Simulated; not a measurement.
# Optical absorption of NaTcO₄ by LDA, r²SCAN and PBE

NaTcO₄ in the tetragonal space group I4₁/a, a = 5.295 Å and c = 11.747 Å. The same cell was run with LDA, r²SCAN and PBE on 6 × 6 × 6 k-points, for independent particles. The plot shows ε₂ for a field across the optic axis.

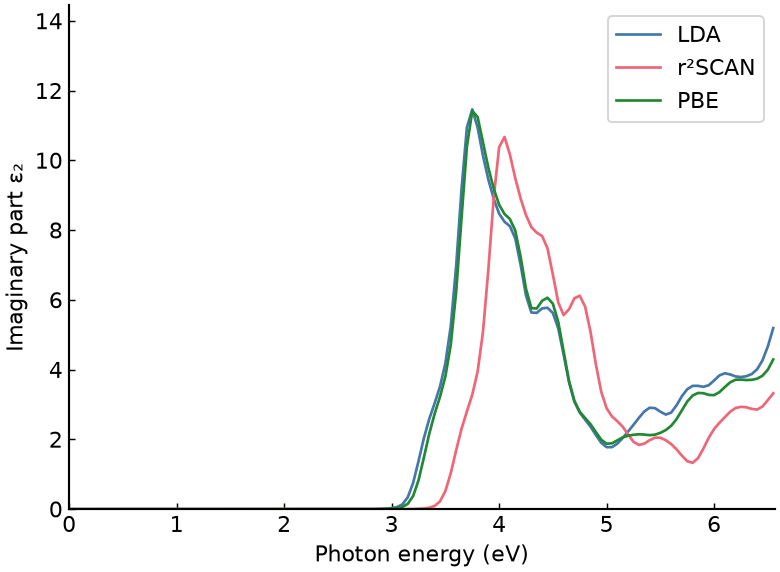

| functional | smallest vertical gap (eV) | ε∞, field across the optic axis |
| --- | --- | --- |
| LDA | 2.83 | 5.21 |
| r²SCAN | 3.16 | 4.76 |
| PBE | 2.89 | 5.11 |

r²SCAN opens the widest vertical gap, 3.16 eV, 0.33 eV more than LDA, and has the lowest ε∞. Moved up by 0.30 eV, the curve of LDA stays within 13 % of the tallest peak from that of r²SCAN. Small bumps can be left over from the k-mesh. Excitons are missing, so measured absorption is stronger near its onset. Local fields are left out. All of these functionals as a rule give too small a gap.

Unless a measurement is named, the values are calculated.

Run times and hardware (SCF and optical response, NaTcO4, 12 atoms, k-mesh 6×6×6, cutoff 500 eV, dense mesh 6×6×6), all on 4 threads of AMD EPYC 7R13 (Zen 3), shared host:

| level | wall time |
| --- | --- |
| PBE | 87 s |
| LDA | 86 s |
| r2SCAN | 2.3 min |
